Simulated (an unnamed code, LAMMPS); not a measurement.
**Structural relaxation of glassy 57SiO2-36ZnO-7P2O5 (mol %) (128 atoms)**

Aim: bring glassy 57SiO2-36ZnO-7P2O5 (mol %) (128 atoms) to a nearby minimum of the energy and see what moves.

Main program and level: unnamed code; Kohn-Sham DFT, PBE, PAW (set soft_2), plane waves.

## Step 1: Starting point

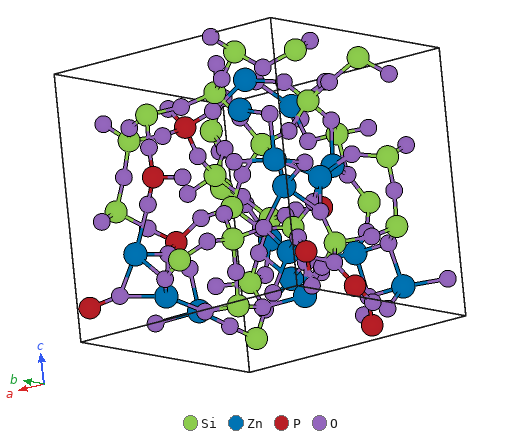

The cell as given, from a free direction (silicon green, zinc blue, phosphorus red, oxygen purple). Some periodic images of atoms are drawn too.

The cell holds 128 atoms: 25 Si, 16 Zn, 6 P and 81 O. Its edges and angles: a = 12.158 Å, b = 12.158 Å, c = 12.158 Å, α = 90.0°, β = 90.0°, γ = 90.0°. 128 atoms (25 Si, 16 Zn, 6 P, 81 O) placed at random at 2.93 g/cm³, melted at 4000 K for 10 ps at fixed volume with the Morse and Coulomb pair potential with partial charges (Pedone, Malavasi, Menziani, Cormack and Segre, J. Phys. Chem. B 110, 11780 (2006)). Quenched from 4000 K to 300 K at 25 K/ps and fixed volume, held 10 ps at zero pressure.

Limits known from the start: The quench rate of 25 K/ps far exceeds what a furnace or splat quench reaches, so expect more defects and frozen-in strain than in a real sample. The network of bonds at the start is that of the classical potential that made the cell. The Brillouin zone is sampled at Γ only, in a cell whose shortest periodic width is 12 Å.

## Step 2: The classical run that made the cell

A classical potential makes the cell.

This step: classical MD, Morse and Coulomb pair potential with partial charges (Pedone, Malavasi, Menziani, Cormack and Segre, J. Phys. Chem. B 110, 11780 (2006)) (LAMMPS 22 Jul 2025 - Update 4).

File in.lmp:

```
# melt-quench of Si25Zn16P6O81
units metal
atom_style charge
boundary p p p
region box block 0 12.2356 0 12.2356 0 12.2356
create_box 4 box
mass 1 28.0850   # Si
mass 2 65.3800   # Zn
mass 3 30.9738   # P
mass 4 15.9990   # O
create_atoms 1 random 25 755354 NULL overlap 1.5 maxtry 2000
create_atoms 2 random 16 755361 NULL overlap 1.5 maxtry 2000
create_atoms 3 random 6 755368 NULL overlap 1.5 maxtry 2000
create_atoms 4 random 81 755375 NULL overlap 1.5 maxtry 2000
pair_style hybrid/overlay pedone 5.5 coul/long 8.0
pair_coeff * * coul/long
pair_coeff 1 4 pedone 0.340554 2.006700 2.100000 1   # Si-O
pair_coeff 2 4 pedone 0.001221 3.150679 2.851850 1   # Zn-O
pair_coeff 3 4 pedone 0.831326 2.585833 1.800790 1   # P-O
pair_coeff 4 4 pedone 0.042395 1.379316 3.618701 22   # O-O
set type 1 charge 2.4
set type 2 charge 1.2
set type 3 charge 3
set type 4 charge -1.2
kspace_style pppm 1.0e-4
neigh_modify delay 0 every 1 check yes
thermo_style custom step time temp pe press density
thermo_modify norm yes
timestep 0.002
thermo 100
min_style cg
minimize 1e-4 1e-4 200 2000
reset_timestep 0
velocity all create 4000 755355 mom yes dist gaussian
# [... 11 lines left out ...]
fix md all nvt temp 4000 300 0.2
run 74000 post no
unfix md
thermo 1666
fix md all npt temp 300 300 0.2 iso 0 0 2
run 5000 post no
unfix md
write_dump all custom glass.dump id type xs ys zs modify sort id
```

On the command line:

```console
$ lmp -in in.lmp -log none -nocite
```

Numbers of over 12 decimals in the logs are rounded to 6 here.

Output:

```text
LAMMPS (22 Jul 2025 - Update 4)
Created orthogonal box = (0 0 0) to (12.2356 12.2356 12.2356)
Created 25 atoms
Created 16 atoms
Created 6 atoms
Created 81 atoms
PPPM initialization ...
  G vector (1/distance) = 0.3921083
  grid = 15 15 15
  estimated relative force accuracy = 3.7090986e-05
   Step          Time           Temp          PotEng         Press         Density
         0   0              0             -3.7871387      542496.03      2.9280016
        89   0.178          0             -15.963022     -22314.742      2.9280016
Minimization stats:
  Stopping criterion = energy tolerance
  Energy initial, next-to-last, final =
     -3.78713872043595   -15.961606977872  -15.9630221855165
  Force two-norm initial, final = 356.86655 4.1112509
  Iterations, force evaluations = 89 125
   Step          Time           Temp          PotEng         Press         Density
[... 7 lines left out ...]
      2499   4.998          4124.8404     -15.486129      31304.032      2.9280016
      3332   6.664          4413.1016     -15.475253      13061.437      2.9280016
      4165   8.33           3694.9291     -15.515159     -6967.1596      2.9280016
      4998   9.996          3834.4811     -15.425493      11364.163      2.9280016
      5831   11.662         4066.4332     -15.467371      25213.31       2.9280016
[... 1 line left out ...]
   Step          Time           Temp          PotEng         Press         Density
[... 12 lines left out ...]
   Step          Time           Temp          PotEng         Press         Density
[... 1 line left out ...]
     81634   163.268        302.54288     -16.161574     -7534.7549      2.9703552
     83300   166.6          323.89319     -16.160195      0.50656463     2.9860278
     84966   169.932        261.79383     -16.159296     -5140.1796      2.9706557
     85000   170            315.97162     -16.164537      719.09222      2.9842061
```

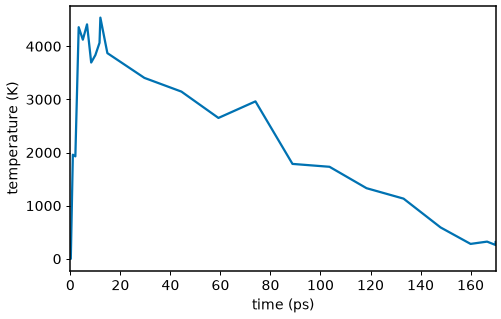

Temperature against time.

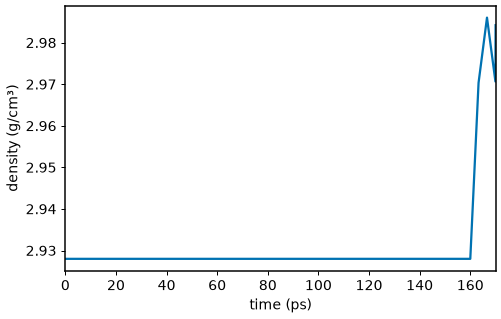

Density, plotted against time.

## Step 3: Single point at the start

The forces at the start show how far the geometry lies from a minimum of this functional.

File input.yaml:

```yaml
crystal:
  lattice:
    - [12.1583, 0.0, 0.0]
    - [0.0, 12.1583, 0.0]
    - [0.0, 0.0, 12.1583]
  atoms:
    - { symbol: Si, position: [0.05321, 0.30556, 0.57047] }
    - { symbol: Si, position: [0.8131, 0.34019, 0.6571] }
    - { symbol: Si, position: [0.32725, 0.38502, 0.82801] }
    - { symbol: Si, position: [0.55172, 0.60796, 0.45252] }
    - { symbol: Si, position: [0.8147, 0.18978, 0.27447] }
    - { symbol: Si, position: [0.98756, 0.07517, 0.67566] }
    - { symbol: Si, position: [0.1777, 0.50652, 0.25222] }
    - { symbol: Si, position: [0.53021, 0.98367, 0.20962] }
    - { symbol: Si, position: [0.65577, 0.92721, 0.78278] }
    - { symbol: Si, position: [0.47763, 0.74134, 0.84975] }
    - { symbol: Si, position: [0.9594, 0.76321, 0.50462] }
    - { symbol: Si, position: [0.90254, 0.21665, 0.85572] }
    - { symbol: Si, position: [0.45227, 0.38387, 0.38247] }
    - { symbol: Si, position: [0.2783, 0.86454, 0.94619] }
    - { symbol: Si, position: [0.09755, 0.36425, 0.94277] }
    - { symbol: Si, position: [0.04934, 0.29693, 0.31052] }
    - { symbol: Si, position: [0.40913, 0.5797, 0.66066] }
    - { symbol: Si, position: [0.75196, 0.26987, 0.04373] }
    - { symbol: Si, position: [0.05401, 0.79692, 0.91392] }
    - { symbol: Si, position: [0.54729, 0.63458, 0.08143] }
    - { symbol: Si, position: [0.38753, 0.14867, 0.74359] }
    - { symbol: Si, position: [0.44337, 0.766, 0.29399] }
    - { symbol: Si, position: [0.35312, 0.04239, 0.49306] }
    - { symbol: Si, position: [0.85641, 0.77997, 0.74572] }
    - { symbol: Si, position: [0.65471, 0.24536, 0.47352] }
    - { symbol: Zn, position: [0.09922, 0.92753, 0.49979] }
    - { symbol: Zn, position: [0.79726, 0.53877, 0.1249] }
    - { symbol: Zn, position: [0.57564, 0.41917, 0.95486] }
    - { symbol: Zn, position: [0.76656, 0.93053, 0.28631] }
    - { symbol: Zn, position: [0.84445, 0.00483, 0.46275] }
    - { symbol: Zn, position: [0.74443, 0.79878, 0.13969] }
    - { symbol: Zn, position: [0.23283, 0.70563, 0.45343] }
    [... 90 atom lines left out ...]
    - { symbol: O, position: [0.1445, 0.27459, 0.02626] }
    - { symbol: O, position: [0.9362, 0.62352, 0.09861] }
    - { symbol: O, position: [0.30914, 0.62517, 0.57678] }
    - { symbol: O, position: [0.3398, 0.09325, 0.37467] }
    - { symbol: O, position: [0.36109, 0.14558, 0.58606] }
    - { symbol: O, position: [0.27835, 0.46591, 0.18859] }
kpoints:
  mp_grid: { grid: [1, 1, 1] }
hamiltonian:
  xc: pbe
scf:
  occupations: { method: fermi_dirac, width: 0.025 }
output:
  forces: true
```

On the command line:

```console
$ dft run input.yaml --threads 4 --pin off --max-ram 8192MiB --backend cpu --events-out ev --progress --plain --runs-dir out
```

Output:

```text
Engine: dft, aarch64-unknown-linux-gnu
Pseudopotentials: kind: paw
Pseudopotential: Si, paw, valence charge 4, recommended cutoff 420 eV (normal), Si.paw
Pseudopotential: Zn, paw, valence charge 12, recommended cutoff 420 eV (normal), Zn.paw
Pseudopotential: P, paw, valence charge 5, recommended cutoff 420 eV (normal), P.paw
Pseudopotential: O, paw, valence charge 6, recommended cutoff 420 eV (normal), O.paw
[... 5 lines on functional and potentials left out ...]
Crystal: 128 atoms, lattice volume = 1797.292 Å³
Basis set: ecut = 420 eV, 35033 PW (Γ), exchange–correlation on 180×180×180 points (8 copies of the dense FFT grid, shifted against one another)
Bands: 532, of which v1, the nominal top of the filled ones, is band 404 counted from 1 (403 counted from 0)
Symmetry: 1 space group operations
Space group: P1 (ITA 1), of the structure as read, at distance tolerance 1.2e-4 Å
k-points: 1
[... 9 lines on functional and potentials left out ...]
Initial density: superposition of atomic densities (neutral atoms: chi_scale 0, normalization atom), corrected by the library's trained network
Initial wavefunctions: pseudopotential atomic-orbital guess
Functional: x = pbe(κ = 0.804, μ = 0.219515), c = pbe(β = 0.066725)
SCF iter   1: F=—  HF=-119574.097308 eV  |F-HF|=—  |Δ(HF+E_count)|=         —  Δρ=3.10e-3  dr2=4.23e-1  ethr=1.77e-3  ⟨swp⟩=6.0  Hψ=2448  notcnv=0  defer=105
preconditioner: auto → Resta (q_TF=auto, 2.388 Å⁻¹)  ε∞=3.7  [insulator: Δε(μ)=1.806 eV  Ē_g=15.179 eV  σ=0.025 eV  W_gap=1.00  n_scr=436 (ndim 8)  ℏωp=24.9 eV  f_vac=0.201  D(μ)=0.00/eV (n_scr^D=0)  ε∞_Penn≈3.7]
SCF iter   2: F=—  HF=-119574.014612 eV  |F-HF|=—  |Δ(HF+E_count)|=   8.27e-2  Δρ=1.63e-3  dr2=1.23e-1  ethr=5.24e-5  ⟨swp⟩=3.0  Hψ=952  notcnv=0  defer=121
SCF iter   3: F=—  HF=-119573.987060 eV  |F-HF|=—  |Δ(HF+E_count)|=   2.76e-2  Δρ=9.42e-4  dr2=3.74e-2  ethr=1.53e-5  ⟨swp⟩=2.0  Hψ=742  notcnv=0  defer=57
automatic band count: iteration 3 solves 468 bands in place of 532: the levels show a gap, and the empty bands left out lie too high to hold charge; the band table lists the bands solved (type scf.n_extra_bands for more)
SCF iter   4: F=—  HF=-119573.976050 eV  |F-HF|=—  |Δ(HF+E_count)|=   1.10e-2  Δρ=3.78e-4  dr2=3.62e-3  ethr=4.63e-6  ⟨swp⟩=3.0  Hψ=884  notcnv=0  defer=57
SCF iter   5: F=—  HF=-119573.975627 eV  |F-HF|=—  |Δ(HF+E_count)|=   4.23e-4  Δρ=2.58e-4  dr2=1.06e-3  ethr=4.48e-7  ⟨swp⟩=3.0  Hψ=854  notcnv=0  defer=57
SCF iter   6: F=—  HF=-119573.975412 eV  |F-HF|=—  |Δ(HF+E_count)|=   2.15e-4  Δρ=7.06e-5  dr2=9.60e-5  ethr=1.31e-7  ⟨swp⟩=2.0  Hψ=816  notcnv=0  defer=57
SCF iter   7: F=—  HF=-119573.979901 eV  |F-HF|=—  |Δ(HF+E_count)|=   4.49e-3  Δρ=4.34e-5  dr2=3.08e-5  ethr=1.19e-8  ⟨swp⟩=3.0  Hψ=853  notcnv=0  defer=57
SCF iter   8: F=—  HF=-119573.979901 eV  |F-HF|=—  |Δ(HF+E_count)|=   4.29e-7  Δρ=1.45e-5  dr2=4.43e-6  ethr=3.81e-9  ⟨swp⟩=2.0  Hψ=809  notcnv=0  defer=57
SCF iter   9: F=—  HF=-119573.979903 eV  |F-HF|=—  |Δ(HF+E_count)|=   1.75e-6  Δρ=7.72e-6  dr2=9.67e-7  ethr=5.48e-10  ⟨swp⟩=3.0  Hψ=1007  notcnv=0  defer=57
SCF iter  10: F=—  HF=-119573.979903 eV  |F-HF|=—  |Δ(HF+E_count)|=   2.72e-9  Δρ=2.81e-6  dr2=1.49e-7  ethr=1.20e-10  ⟨swp⟩=2.0  Hψ=809  notcnv=0  defer=57
SCF iter  11: F=-119573.979903 eV  HF=-119573.979903 eV  |F-HF|=1.67e-8  |Δ(HF+E_count)|=   5.62e-8  Δρ=1.43e-6  dr2=3.21e-8  ethr=1.24e-11  ⟨swp⟩=5.0  Hψ=1546  notcnv=0
SCF 1 converged in 11 iterations: F = -119573.979903 eV  dr2 = 3.21e-8
  greatest PAW one-centre occupation: 0.992 electrons in one spin orbital (limit 2), on the Zn atom at site 28 (counted from 0), in its partial waves of l = 2
SCF converged after 11 iterations
Free energy (F): -119573.979903 eV
Harris-Foulkes:  -119573.979903 eV  (|F-HF|=1.67e-8)
Internal energy: -119573.979903 eV  (E = F + TS)
E sigma→0 (E₀):  -119573.979903 eV
Fermi energy:    4.986802 eV
--- Per-component energies (eV) ---
  E_band       = -3150.125159
  E_kinetic    = 18119.775676
  E_local      = -83858.417246  (includes V_loc(G=0)·N_el)
  E_nonlocal   = 14624.663472
  E_hartree    = 33793.444357
  E_xc         = -9943.102885
  E_vxc        = -10023.597839  (∫ρ·V_xc dr)
  E_paw        = -58457.650725  (= ΣΔE_a)
  E_vpaw       = -9599.635714  (= ΣTr[D̂ρ^β])
  E_aug_tail   = 0.200798  (compensation charges beyond the density's cutoff)
  E_ewald      = -33852.893349
  E_smearing   = -0.000000  (= −TS)
  E_closure    = 0.000000  (closes the sum)
  Σ components = -119573.979903   (vs F -119573.979903, Δ=0.00e0)
--- Forces (eV/Å), atoms counted from 1 ---
  atom   1  Si    -1.08759780    -3.25307164     2.88590341
  atom   2  Si     1.22968773     1.93019939     2.85407258
  atom   3  Si     0.62379674    -0.45222648    -1.44820616
  atom   4  Si     0.85181078     0.09561047    -2.36923599
  atom   5  Si    -1.14006536     2.20588524    -0.18144627
  atom   6  Si    -0.02176888     2.53021967    -0.24400401
  atom   7  Si    -2.54892433    -1.06345268    -2.40635787
  atom   8  Si     0.14896955     0.98864413    -1.84914309
  atom   9  Si    -0.61775750    -3.45791179    -3.14302890
  atom  10  Si     0.70627585     2.09155006     1.47662441
  atom  11  Si    -1.32679144     2.26240146    -0.03508630
  atom  12  Si     2.74610447     1.39620606    -1.79596285
  atom  13  Si     2.41049293     2.26002657    -0.45730187
  atom  14  Si    -0.26097785    -0.35771528     2.23401836
[...]
atom 127  O     -0.16371588     0.64705418     0.66610733
  atom 128  O      2.56301964    -1.19443322    -1.19741837
  max |Σ_I F_I| component: 5.69e-5 eV/Å
```

Elapsed: 31 s, on 4 threads of Arm Neoverse V2, shared host; peak memory 2.7 GiB; 1.8 min of CPU time.

The run gave:

* free energy: -119573.9799 eV
* free energy per atom: -934.1717 eV/atom
* SCF cycles: 11
* r.m.s. force component: 1.407 eV/Å
* longest force: 5.475 eV/Å
* Fermi energy: 4.987 eV

The r.m.s. force component of 1.4 eV/Å sets the starting point.

Neighbours are counted within 2.16 Å (O-Si), 2.50 Å (O-Zn), 1.98 Å (O-P).

Length of the force by element and coordination:

```tsv
element	coordination	atoms	mean length of the force (eV/Å)	spread	least	most
O	all	81	2.04	1.11	0.430	5.25
O	1	1	1.18	0	1.18	1.18
O	2	53	1.95	1.14	0.430	5.25
O	3	26	2.30	1.03	0.558	4.78
O	4	1	1.00	0	1.00	1.00
P	all	6	3.18	1.65	0.980	5.48
Si	all	25	2.86	0.800	1.45	4.71
Zn	all	16	1.17	0.517	0.488	1.98
Zn	4	15	1.19	0.525	0.488	1.98
Zn	5	1	0.788	0	0.788	0.788
```

(Part 1 of 3 ends here.)

[Logs are printed without paths, hosts, clocks, repeated set-up lines and the standing remarks that a program may print on its own settings, such as how far it seeks lower states.]

[Hosts, paths, dates, database ids (printed as entryN), source tags and the programs' standing remarks are cut or masked in the printed files.]
